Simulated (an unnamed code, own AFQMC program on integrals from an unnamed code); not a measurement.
**BHO (singlet): AFQMC on the coupled-cluster ladder at distance B1–O2 = 2.665 Å, cc-pVDZ**

How near does AFQMC come to the top of the ladder for BHO (singlet)?

Method: cc-pVDZ, frozen cores; program: unnamed code, Gaussian basis, and an in-house AFQMC program on its integrals; all values are calculated.

To be run: PBE (unrestricted); r2SCAN (unrestricted); PBE0 (unrestricted); B3LYP (unrestricted); wB97M-V (unrestricted); B2PLYP (unrestricted); CCSD(T) on RHF; CCSDT(Q) on RHF; Phaseless AFQMC, CID trial on RHF; UHF; CCSD(T) on UHF; CCSDT(Q) on UHF; Phaseless AFQMC, single-determinant trial on UHF; Phaseless AFQMC, CID trial on UHF.

4 further runs of the same task are left out: 4 that didn't finish.

## 1. The system

The geometry derives from a PBE0/def2-TZVP stationary point (not a proven minimum). One bond is set to the value named and the two fragments are kept rigid.

3 atoms, charge 0, spin multiplicity 1.

Atoms are counted from 1 here; the program's logs count them from 0.

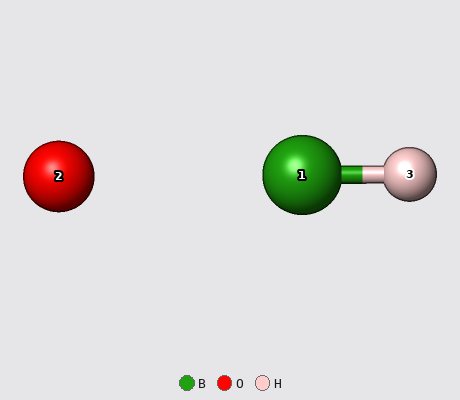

The geometry (boron green, oxygen red, hydrogen pink); atoms are numbered from 1 in the order of the file.

## 2. PBE (unrestricted)

in.yaml

```yaml
crystal:
  periodic: [false, false, false]
  atoms:
    - {symbol: B, position_ang: [0.000000, 0.000000, -0.497431]}
    - {symbol: O, position_ang: [0.000000, 0.000000, 2.167569]}
    - {symbol: H, position_ang: [0.000000, 0.000000, -1.670138]}
basis:
  gaussian: {orbitals: cc-pVDZ}
magnetization: {spin_polarized: true, initial_magnetization: 0}
hamiltonian: {xc: {name: PBE}}
output: {orbitals: {seedname: orbitals}}
```

The run is started by

```
dft run in.yaml --threads 1 --pin off --events-out ev --progress --plain --max-ram 1382MiB
```

Standard output:

```text
Functional definition: PBE
  name "PBE"
  cite "Perdew, Burke & Ernzerhof, Phys. Rev. Lett. 77, 3865 (1996) doi:10.1103/PhysRevLett.77.3865"
  parent pbe
  parameter kappa = 0.804
  parameter beta = 0.06672455060314922
  exchange = pbe_x(kappa = kappa, mu = beta*pi^2/3)
  correlation = pbe_c(beta = beta)
347 factors; their error is unknown
mean field evaluation 1: about -2702.4433 eV, gradient 6.1e1 eV
mean field evaluation 2: about -2250.7577 eV, gradient 1.3e2 eV
mean field evaluation 4: about -2576.4442 eV, gradient 1.2e2 eV
mean field evaluation 8: about -2721.4515 eV, gradient 2.9e1 eV
mean field evaluation 16: about -2726.3979 eV, gradient 4.1e-4 eV
mean field evaluation 32: about -2727.0544 eV, gradient 1.7e-5 eV
mean field evaluation 64: about -2726.3979 eV, gradient 2.8e-6 eV
mean field evaluation 96: about -2726.9911 eV, gradient 6.3e-2 eV
mean field evaluation 128: about -2720.7759 eV, gradient 2.0e1 eV
mean field evaluation 160: about -2726.6596 eV, gradient 4.0e0 eV
mean field evaluation 192: about -2726.7100 eV, gradient 2.1e0 eV
mean field evaluation 224: about -2723.2260 eV, gradient 9.1e0 eV
mean field evaluation 256: about -2726.8409 eV, gradient 4.4e-1 eV
mean field -2727.05441143 eV, -100.2174011560 hartree, gradient 8.9e-6 eV, S^2 1.008120; 21 other end points of the search recorded, 0 dependent functions left out
reference -2727.05443696 eV, -100.2174020944 hartree; 7, 7 occupied and 26, 26 virtual orbitals, 347 factors
Total energy: -2727.05443696 eV, -100.2174020944 hartree
```

It took 4.5 s on 1 thread of Intel Xeon Platinum 8488C (Sapphire Rapids), shared host.

From the report: ⟨S²⟩ of the determinant 1.008 (pure singlet: 0.00). The determinant is far from a pure spin state, so its energy mixes those of several spin states (harmless only where they are near-degenerate, as at dissociation).

## 3. r2SCAN (unrestricted)

in.yaml: that of step 2 with these lines changed.

```diff
@@ -9,3 +9,2 @@
 magnetization: {spin_polarized: true, initial_magnetization: 0}
-hamiltonian: {xc: {name: PBE}}
-output: {orbitals: {seedname: orbitals}}
+hamiltonian: {xc: {name: r2SCAN}}
```

Launched as before.

Standard output, shortened:

```text
Functional definition: r2SCAN
  name "r2SCAN"
  cite "Furness, Kaplan, Ning, Perdew & Sun, J. Phys. Chem. Lett. 11, 8208 (2020) doi:10.1021/acs.jpclett.0c02405"
  cite "Furness, Kaplan, Ning, Perdew & Sun, J. Phys. Chem. Lett. 11, 9248 (2020) doi:10.1021/acs.jpclett.0c03077"
  parent r2scan
[...]
347 factors; their error is unknown
[...]
mean field -2728.99219202 eV, -100.2886132793 hartree, gradient 1.5e-6 eV, S^2 1.659476; 27 other end points of the search recorded, 0 dependent functions left out
reference -2728.99219997 eV, -100.2886135716 hartree; 7, 7 occupied and 26, 26 virtual orbitals, 347 factors
Total energy: -2728.99219997 eV, -100.2886135716 hartree
```

Wall time 12 s (1 thread of Intel Xeon Platinum 8488C (Sapphire Rapids), shared host).

From the report: ⟨S²⟩ of the determinant 1.659 (pure singlet: 0.00). The determinant is far from a pure spin state, so its energy mixes those of several spin states (harmless only where they are near-degenerate, as at dissociation).

## 4. PBE0 (unrestricted)

in.yaml: that of step 3 with these lines changed.

```diff
@@ -9,2 +9,3 @@
 magnetization: {spin_polarized: true, initial_magnetization: 0}
-hamiltonian: {xc: {name: r2SCAN}}
+hamiltonian: {xc: {name: PBE0}}
+output: {orbitals: {seedname: orbitals}}
```

Same command.

Standard output, shortened:

```text
Functional definition: PBE0
  name "PBE0"
  cite "Adamo & Barone, J. Chem. Phys. 110, 6158 (1999) doi:10.1063/1.478522"
  cite "Perdew, Burke & Ernzerhof, Phys. Rev. Lett. 77, 3865 (1996) doi:10.1103/PhysRevLett.77.3865"
  parent pbe
[...]
304 factors; integrals over basis functions are off by at most 6.8e-4 eV
[...]
mean field -2727.19311795 eV, -100.2224985269 hartree, gradient 7.4e-6 eV, S^2 1.182974; 9 other end points of the search recorded, 0 dependent functions left out
reference -2727.19313706 eV, -100.2224992289 hartree; 7, 7 occupied and 26, 26 virtual orbitals, 304 factors
Total energy: -2727.19313706 eV, -100.2224992289 hartree
```

Run time: 2 s. Hardware: 1 thread of Intel Xeon Platinum 8488C (Sapphire Rapids), shared host.

From the report: ⟨S²⟩ of the determinant 1.183 (pure singlet: 0.00). The determinant is far from a pure spin state, so its energy mixes those of several spin states (harmless only where they are near-degenerate, as at dissociation).

## 5. B3LYP (unrestricted)

in.yaml: that of step 4 with these lines changed.

```diff
@@ -9,3 +9,2 @@
 magnetization: {spin_polarized: true, initial_magnetization: 0}
-hamiltonian: {xc: {name: PBE0}}
-output: {orbitals: {seedname: orbitals}}
+hamiltonian: {xc: {name: B3LYP}}
```

The command is unchanged.

Standard output, shortened:

```text
Functional definition: B3LYP
  name "B3LYP"
  cite "Stephens, Devlin, Chabalowski & Frisch, J. Phys. Chem. 98, 11623 (1994) doi:10.1021/j100096a001"
  cite "Becke, Phys. Rev. A 38, 3098 (1988) doi:10.1103/PhysRevA.38.3098"
  cite "Lee, Yang & Parr, Phys. Rev. B 37, 785 (1988) doi:10.1103/PhysRevB.37.785"
  cite "Vosko, Wilk & Nusair, Can. J. Phys. 58, 1200 (1980) doi:10.1139/p80-159"
[...]
304 factors; integrals over basis functions are off by at most 6.8e-4 eV
[...]
mean field -2730.67899052 eV, -100.3506019809 hartree, gradient 5.3e-6 eV, S^2 1.089811; 9 other end points of the search recorded, 0 dependent functions left out
reference -2730.67916415 eV, -100.3506083617 hartree; 7, 7 occupied and 26, 26 virtual orbitals, 304 factors
Total energy: -2730.67916415 eV, -100.3506083617 hartree
```

Run time: 1.9 s. Hardware: 1 thread of Intel Xeon Platinum 8488C (Sapphire Rapids), shared host.

From the report: ⟨S²⟩ of the determinant 1.090 (pure singlet: 0.00). The determinant is far from a pure spin state, so its energy mixes those of several spin states (harmless only where they are near-degenerate, as at dissociation).

## 6. wB97M-V (unrestricted)

in.yaml: that of step 5 with these lines changed.

```diff
@@ -9,2 +9,3 @@
 magnetization: {spin_polarized: true, initial_magnetization: 0}
-hamiltonian: {xc: {name: B3LYP}}
+hamiltonian: {xc: {name: wB97M-V}}
+output: {orbitals: {seedname: orbitals}}
```

Launched as before.

Standard output, shortened:

```text
Functional definition: wB97M-V
  name "wB97M-V"
  cite "Mardirossian & Head-Gordon, J. Chem. Phys. 144, 214110 (2016) doi:10.1063/1.4952647"
  cite "Becke, J. Chem. Phys. 107, 8554 (1997) doi:10.1063/1.475007"
  cite "Vydrov & Van Voorhis, J. Chem. Phys. 133, 244103 (2010) doi:10.1063/1.3521275"
  # Of w^i u^j: cxij and so on, Table III.
[...]
  gx(w, u) = 1 - cx + cx01*u + cx10*w
  gss(w, u) = css00 + css04*u^4 + css10*w + css20*w^2 + css43*w^4*u^3
  gos(w, u) = cos00 + cos10*w + (cos20 + cos21*u)*w^2 + (cos60 + cos61*u)*w^6
[...]
      + integral(e_c_pw_mod_opposite_spin*gos(b97_w_opposite, b97_u_opposite)) + vv10(b, c)
304 factors; integrals over basis functions are off by at most 6.8e-4 eV
91 factors; integrals over basis functions are off by at most 3.7e-5 eV
[...]
mean field -2729.27880963 eV, -100.2991462824 hartree, gradient 8.6e-6 eV, S^2 0.961117; 8 other end points of the search recorded, 0 dependent functions left out
reference -2729.27883699 eV, -100.2991472877 hartree; 7, 7 occupied and 26, 26 virtual orbitals, 304 factors
Total energy: -2729.27883699 eV, -100.2991472877 hartree
```

Run time: 3.5 s. Hardware: 1 thread of Intel Xeon Platinum 8488C (Sapphire Rapids), shared host.

From the report: ⟨S²⟩ of the determinant 0.961 (pure singlet: 0.00). The determinant is far from a pure spin state, so its energy mixes those of several spin states (harmless only where they are near-degenerate, as at dissociation).

## 7. B2PLYP (unrestricted)

in.yaml: that of step 6 with these lines changed.

```diff
@@ -9,3 +9,3 @@
 magnetization: {spin_polarized: true, initial_magnetization: 0}
-hamiltonian: {xc: {name: wB97M-V}}
-output: {orbitals: {seedname: orbitals}}
+hamiltonian: {xc: {name: B2PLYP}}
+correlation: {electrons: outside_noble_gas}
```

The command is unchanged.

Standard output, shortened:

```text
Functional definition: B2PLYP
  name "B2PLYP"
  cite "Grimme, J. Chem. Phys. 124, 034108 (2006) doi:10.1063/1.2148954"
  cite "Becke, Phys. Rev. A 38, 3098 (1988) doi:10.1103/PhysRevA.38.3098"
  cite "Lee, Yang & Parr, Phys. Rev. B 37, 785 (1988) doi:10.1103/PhysRevB.37.785"
[...]
304 factors; integrals over basis functions are off by at most 6.8e-4 eV
[...]
mean field -2726.41116492 eV, -100.1937622828 hartree, gradient 2.8e-6 eV, S^2 1.251682; 13 other end points of the search recorded, 0 dependent functions left out
2 core orbitals not correlated: weight in the atoms' cores, before any rotation towards them, 1.000 or more for the frozen orbitals, at most 0.000 for the correlated occupied ones
reference -2726.41127728 eV, -100.1937664119 hartree; 5, 5 occupied and 26, 26 virtual orbitals, 304 factors
second order -5.43171176 eV of doubles, -0.00000000 eV of singles
Total energy: -2727.87783945 eV, -100.2476615778 hartree
```

It took 2.4 s on 1 thread of Intel Xeon Platinum 8488C (Sapphire Rapids), shared host.

From the report: ⟨S²⟩ of the determinant 1.252 (pure singlet: 0.00). The determinant is far from a pure spin state, so its energy mixes those of several spin states (harmless only where they are near-degenerate, as at dissociation).

## 8. CCSD(T) on RHF

in.yaml: that of step 7 with these lines changed.

```diff
@@ -8,4 +8,3 @@
   gaussian: {orbitals: cc-pVDZ}
-magnetization: {spin_polarized: true, initial_magnetization: 0}
-hamiltonian: {xc: {name: B2PLYP}}
-correlation: {electrons: outside_noble_gas}
+magnetization: {spin_polarized: false}
+correlation: {method: ccsd_t, electrons: outside_noble_gas, hamiltonian_folder: ham}
```

The command is unchanged.

Standard output, shortened:

```text
Functional definition: HF
  name "HF"
  cite "Fock, Z. Phys. 61, 126 (1930) doi:10.1007/BF01340294"
  parent pbe
[...]
304 factors; integrals over basis functions are off by at most 6.8e-4 eV
[...]
mean field -2715.90222092 eV, -99.8075657141 hartree, gradient 7.3e-7 eV, S^2 0.000000; 7 other end points of the search recorded, 0 dependent functions left out; unrestricted orbitals would lower it
determinant -2715.90222092 eV, -99.8075657141 hartree, with singles and doubles -2722.43602510 eV, -100.0476785889 hartree
determinant -2714.78190156 eV, -99.7663947372 hartree, with singles and doubles -2721.36698355 eV, -100.0083920366 hartree
unrestricted determinant -2717.99015785 eV, -99.8842959812 hartree, S^2 1.4838
2 core orbitals not correlated: weight in the atoms' cores, before any rotation towards them, 1.000 or more for the frozen orbitals, at most 0.000 for the correlated occupied ones
reference -2715.90222092 eV, -99.8075657141 hartree; 5, 5 occupied and 26, 26 virtual orbitals, 304 factors
second order -5.15190954 eV of doubles, -0.00000000 eV of singles
cycle   1  -6.54473676 eV  change   -1.1e-2 eV  update   1.7e-2
[...]
cycle  18  -6.82788675 eV  change   -1.0e-5 eV  update   1.7e-6
perturbative correction -0.62541342 eV, -0.0229835191 hartree
WARN: the results are in doubt because among natural orbitals the method converges to other amplitudes
Total energy: -2723.35552108 eV, -100.0814694431 hartree
In doubt: among natural orbitals the method converges to other amplitudes
```

It took 0.6 s on 1 thread of Intel Xeon Platinum 8488C (Sapphire Rapids), shared host.

From the report: correlation -7.4533 eV; T1 0.085; largest double amplitude 0.20. Mind the lines of doubt at the end of the log.

This run also writes the integrals to the folder ham.

## 9. CCSDT(Q) on RHF

in.yaml: that of step 8 with these lines changed.

```diff
@@ -9,2 +9,2 @@
 magnetization: {spin_polarized: false}
-correlation: {method: ccsd_t, electrons: outside_noble_gas, hamiltonian_folder: ham}
+correlation: {method: ccsdt_q, electrons: outside_noble_gas}
```

The command is unchanged.

Standard output, shortened:

```text
Functional definition: HF
  name "HF"
  cite "Fock, Z. Phys. 61, 126 (1930) doi:10.1007/BF01340294"
  parent pbe
[...]
533 factors; integrals over basis functions are off by at most 1.6e-7 eV
[...]
mean field -2715.90228592 eV, -99.8075681028 hartree, gradient 7.4e-7 eV, S^2 0.000000; 7 other end points of the search recorded, 0 dependent functions left out; unrestricted orbitals would lower it
determinant -2715.90228592 eV, -99.8075681028 hartree, with singles and doubles -2722.43609810 eV, -100.0476812719 hartree
determinant -2714.78193900 eV, -99.7663961129 hartree, with singles and doubles -2721.36699690 eV, -100.0083925272 hartree
unrestricted determinant -2717.99021113 eV, -99.8842979389 hartree, S^2 1.4838
2 core orbitals not correlated: weight in the atoms' cores, before any rotation towards them, 1.000 or more for the frozen orbitals, at most 0.000 for the correlated occupied ones
reference -2715.90228592 eV, -99.8075681028 hartree; 5, 5 occupied and 26, 26 virtual orbitals, 533 factors
second order -5.15193132 eV of doubles, -0.00000000 eV of singles
cycle   1  -5.93552087 eV  change   -7.8e-1 eV  update   1.0e-1
[...]
cycle  41  -6.64812531 eV  change    1.0e-7 eV  update   1.6e-7
perturbative correction -0.04194774 eV, -0.0015415510 hartree
WARN: the results are in doubt because among natural orbitals full CI differs from the method by -0.898 eV
Total energy: -2722.59235897 eV, -100.0534237526 hartree
In doubt: among natural orbitals full CI differs from the method by -0.898 eV
```

Wall time 6 s (1 thread of Intel Xeon Platinum 8488C (Sapphire Rapids), shared host).

From the report: correlation -6.6901 eV; T1 0.043; largest double amplitude 0.30. The program marks this result as in doubt; its last lines say why.

## 10. Phaseless AFQMC, CID trial on RHF (settings varied)

It reads the integrals that the CCSD(T) run on this determinant wrote.

The run is started by

```
afqmc ham --method phaseless --trial cid --walkers 10 --populations 1 --least-time 40 --time-step 0.04 --steps-per-block 5 --equilibration-blocks 50 --max-blocks 200 --target-error 0.00152 --factor-cut 1e-05 --seed 6452 --taylor-order 6
```

Standard output:

```text
orbitals 31  electrons 5 5  factors 206 of 304
reference energy -99.80756571 Eh
CCSD correlation -0.25091968 Eh in 25 cycles, weight of the determinant in the CISD state 0.5966
energy of the start -100.058070 Eh
 block  time / (1/Eh)  mean weight  energy / Eh
     1     0.200  1.0149  -100.051728
     2     0.400  1.0272  -100.058360
     3     0.600  0.9881  -100.056176
     4     0.800  1.0034  -100.057297
     5     1.000  1.0209  -100.054929
     6     1.200  0.9477  -100.046929
     7     1.400  0.9656  -100.054193
     8     1.600  0.9927  -100.045191
     9     1.800  0.9895  -100.056140
    10     2.000  1.0406  -100.055401
    13     2.600  0.9672  -100.068619
    19     3.800  0.9984  -100.039003
    25     5.000  0.9575  -100.071654
    31     6.200  0.9361  -100.098230
    37     7.400  0.9494  -100.037351
    43     8.600  0.9536  -100.118715
    49     9.800  0.9652  -100.058980
    55    11.000  1.0180  -100.072974
    61    12.200  1.0012  -100.109771
    67    13.400  0.9568  -100.076516
    73    14.600  0.9811  -100.066175
    79    15.800  1.0438  -100.066328
    85    17.000  0.9850  -100.090874
    91    18.200  1.0085  -100.110087
    97    19.400  0.9871  -100.070318
   103    20.600  0.9884  -100.055729
   109    21.800  1.0267  -100.071958
   115    23.000  0.9419  -100.113289
   121    24.200  1.0165  -100.096371
   127    25.400  0.9901  -99.991338
   133    26.600  0.9993  -100.034834
   139    27.800  0.9680  -100.053752
   145    29.000  1.0024  -100.028590
   151    30.200  0.8973  -100.031172
   157    31.400  0.9495  -100.083546
   163    32.600  0.8594  -100.142084
   169    33.800  1.0263  -100.060640
   175    35.000  1.0525  -99.973019
   181    36.200  0.9857  -100.075336
   187    37.400  0.9683  -100.055484
   193    38.600  1.0669  -100.080787
   199    39.800  0.9382  -100.075087
   205    41.000  1.0962  -100.141589
   211    42.200  0.9921  -100.119428
   217    43.400  1.0450  -100.083458
   223    44.600  1.1376  -100.087628
   229    45.800  1.0340  -100.037850
   235    47.000  0.9681  -100.063709
   241    48.200  0.9193  -100.041171
   247    49.400  1.0522  -100.071853
blocks merged  error / Eh  count
     1  0.002949  200
     2  0.003487  100
     4  0.004218  50
     8  0.004866  25
    16  0.005405  12
energy -100.071735 +/- 0.004866 Eh
```

Energy -2723.0906 ± 0.1324 eV. The run doesn't count as converged. Caveats: constraint bias not in the error; error above the target; other amplitudes.

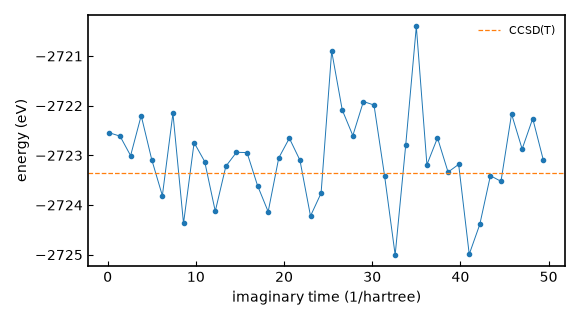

Block energies along the walk.

## 11. UHF

in.yaml: that of step 9 with these lines changed.

```diff
@@ -8,3 +8,4 @@
   gaussian: {orbitals: cc-pVDZ}
-magnetization: {spin_polarized: false}
-correlation: {method: ccsdt_q, electrons: outside_noble_gas}
+magnetization: {spin_polarized: true, initial_magnetization: 0}
+hamiltonian: {xc: hf}
+output: {orbitals: {seedname: orbitals}}
```

The run is started by

```
dft run in.yaml --threads 1 --pin off --events-out ev --progress --plain --max-ram 1382MiB
```

Standard output, shortened:

```text
Functional definition: HF
  name "HF"
  cite "Fock, Z. Phys. 61, 126 (1930) doi:10.1007/BF01340294"
  parent pbe
[...]
304 factors; integrals over basis functions are off by at most 6.8e-4 eV
[...]
mean field -2718.58140142 eV, -99.9060237815 hartree, gradient 1.8e-6 eV, S^2 1.943454; 11 other end points of the search recorded, 0 dependent functions left out
reference -2718.58140142 eV, -99.9060237815 hartree; 7, 7 occupied and 26, 26 virtual orbitals, 304 factors
Total energy: -2718.58140142 eV, -99.9060237815 hartree
```

Wall time 0.63 s (1 thread of Intel Xeon Platinum 8488C (Sapphire Rapids), shared host).

From the report: ⟨S²⟩ of the determinant 1.943 (pure singlet: 0.00). The determinant is far from a pure spin state, so its energy mixes those of several spin states (harmless only where they are near-degenerate, as at dissociation).

## 12. CCSD(T) on UHF

in.yaml: that of step 11 with these lines changed.

```diff
@@ -9,3 +9,2 @@
 magnetization: {spin_polarized: true, initial_magnetization: 0}
-hamiltonian: {xc: hf}
-output: {orbitals: {seedname: orbitals}}
+correlation: {method: ccsd_t, electrons: outside_noble_gas, hamiltonian_folder: ham}
```

Same command.

Standard output, shortened:

```text
Functional definition: HF
  name "HF"
  cite "Fock, Z. Phys. 61, 126 (1930) doi:10.1007/BF01340294"
  parent pbe
[...]
304 factors; integrals over basis functions are off by at most 6.8e-4 eV
[...]
mean field -2718.58140142 eV, -99.9060237815 hartree, gradient 1.8e-6 eV, S^2 1.943454; 36 other end points of the search recorded, 0 dependent functions left out
determinant -2718.58140142 eV, -99.9060237815 hartree, with singles and doubles -2723.38325411 eV, -100.0824886132 hartree
determinant -2718.51029229 eV, -99.9034105691 hartree, with singles and doubles -2723.29147072 eV, -100.0791156357 hartree
determinant -2718.30763067 eV, -99.8959628921 hartree, with singles and doubles -2723.06043359 eV, -100.0706251779 hartree
determinant -2717.99015786 eV, -99.8842959813 hartree, with singles and doubles -2723.53914167 eV, -100.0882173752 hartree
[...]
determinant -2717.89008092 eV, -99.8806182216 hartree, with singles and doubles -2723.70599266 eV, -100.0943490361 hartree
determinant -2717.70786459 eV, -99.8739218951 hartree, with singles and doubles -2723.71405212 eV, -100.0946452159 hartree
determinant -2717.20386380 eV, -99.8554002079 hartree, with singles and doubles -2723.25869488 eV, -100.0779111459 hartree
2 core orbitals not correlated: weight in the atoms' cores, before any rotation towards them, 1.000 or more for the frozen orbitals, at most 0.000 for the correlated occupied ones
reference -2717.99015786 eV, -99.8842959813 hartree; 5, 5 occupied and 26, 26 virtual orbitals, 304 factors
second order -4.17298024 eV of doubles, -0.00000000 eV of singles
cycle   1  -5.73704256 eV  change   -1.7e-7 eV  update   6.9e-6
perturbative correction -0.29272098 eV, -0.0107572976 hartree
WARN: the results are in doubt because among natural orbitals full CI differs from the method by +0.910 eV
Total energy: -2724.01992140 eV, -100.1058857044 hartree
In doubt: among natural orbitals full CI differs from the method by +0.910 eV
```

Run time: 6.5 s. Hardware: 1 thread of Intel Xeon Platinum 8488C (Sapphire Rapids), shared host.

From the report: ⟨S²⟩ of the determinant 1.484 (pure singlet: 0.00); correlation -6.0298 eV; T1 0.084; largest double amplitude 0.29. The determinant is far from a pure spin state, so its energy mixes those of several spin states (harmless only where they are near-degenerate, as at dissociation). The program marks this result as in doubt; its last lines say why.

This run also writes the integrals to the folder ham.

[end of part 1 of 2]
